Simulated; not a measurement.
```
CELL_PARAMETERS angstrom
4.13584 0.00000 0.00000
-2.06792 3.58174 0.00000
0.00000 0.00000 21.59613
ATOMIC_POSITIONS crystal
Pr 0.33333 0.66667 0.16667
Pr 0.00000 0.00000 0.50000
Pr 0.66667 0.33333 0.83333
K 0.00000 0.00000 0.00000
K 0.66667 0.33333 0.33333
K 0.33333 0.66667 0.66667
S 0.66667 0.33333 0.09715
S 0.33333 0.66667 0.43049
S 0.00000 0.00000 0.76382
S 0.00000 0.00000 0.23618
S 0.66667 0.33333 0.56951
S 0.33333 0.66667 0.90285
```

Space group R-3m; computed pressure about 3 GPa in this cell; the SCF solution may not be the lowest one; no Hubbard U on the f states and no spin–orbit coupling; the program warned that an open shell was started evenly filled; spin-polarised.

The calculation used Kohn-Sham DFT of a periodic cell, PBE, built-in PAW.

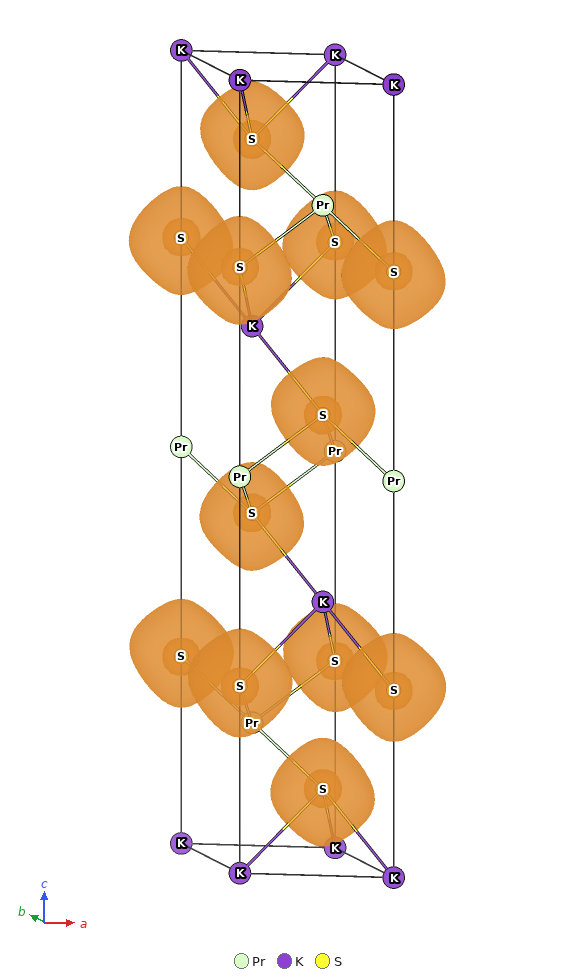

KPrS2. Isosurface of the ELF at 0.65 (orange), seen slightly off an axis. Core shells and regions of very low density are left out. Sticks mark near contacts.

Core electrons are frozen (PAW), and the valence fields are smoothed inside the atomic spheres.

Q: Where are the electrons localised?

A: The ELF exceeds this value in six regions wrapped around S (the valence shell of each), counted in one cell of 12 atoms. Any copies at cell faces, edges or corners count once.

Values along the shortest contacts:
Pr–S (2.82 Å): the ELF peaks at about 0.85 in the valence shell of S, 0.8 Å from its nucleus, and drops to about 0.20 between the two atoms (no localised pair shows between them). K–S (3.18 Å): the ELF peaks at about 0.85 in the valence shell of S, 0.9 Å from its nucleus, and drops to about 0.05 between the two atoms (no shared electron pair shows on this line).

Q: How are the moments arranged in this solution?

A: Parallel moments, as they must be, since the calculation's own cell holds one magnetic site; site moments Pr: +2.0 μB (×3) in one cell of 12 atoms.

The PBE single point behind this (4 atoms in its input) took 30 s of wall time on 2 threads of Arm Neoverse V2, with a peak memory of 0.63 GiB. The command was `dft run input.yaml --threads 2 --pin off --max-ram 5120MiB --backend cpu --events-out ev --progress --plain --runs-dir out`. The host was shared with other jobs. The program was a development build.
